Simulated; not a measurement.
# Direct or indirect: LuTlTeSe (R3m)

```
Tl Lu Te Se
1.0
     2.12573    1.22729    8.01400
    -2.12573    1.22729    8.01400
     0.00000   -2.45458    8.01400
Tl Lu Te Se
1 1 1 1
Direct
  0.99794 0.99794 0.99794
  0.50566 0.50566 0.50566
  0.76373 0.76373 0.76373
  0.23267 0.23267 0.23267
```

Method: PBE, independent particles, without spin-orbit coupling, line width 0.1 eV (Gaussian). The band structure gives a fundamental gap of 0.93 eV. The spectrum of vertical transitions near the edge:

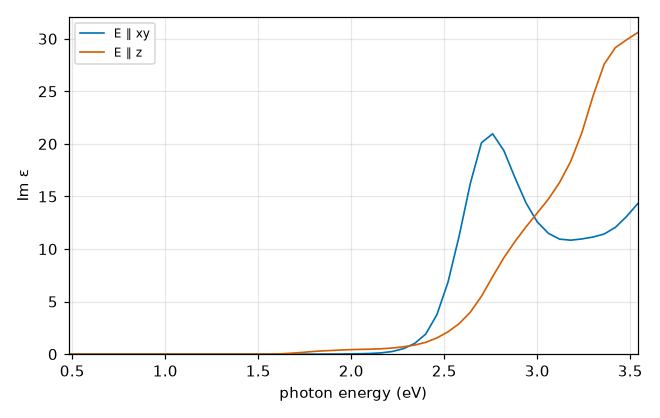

Is the gap direct or indirect, and about where do vertical transitions set in?

Indirect, by the band path, whose least direct gap is 1.68 eV. The curves fit this: they stay near zero above 0.93 eV and rise only from about 1.7 eV, though a forbidden direct transition would look alike. Lines are broadened by 0.1 eV, which spreads the edge, and phonons, which would give weak absorption from the fundamental gap up, are left out. Along the first axis the transitions at the gap are weak, so the curve there climbs slowly.

Cells made by substitution are models, which may or may not match a known phase.

Wall times of the underlying runs (PBE, LuTlTeSe, 4 atoms, k-mesh 6×6×6, cutoff 420 eV), all on 4 threads of Arm Neoverse V1, shared host:

| run | dense mesh | wall time |
| --- | --- | --- |
| cell relaxation | – | 43 s |
| SCF and bands | – | 15 s |
| SCF and optical response | 10×10×10 | 6.7 min |

[Logs are printed without paths, hosts, clocks, repeated set-up lines and the standing remarks that a program may print on its own settings, such as how far it seeks lower states.]
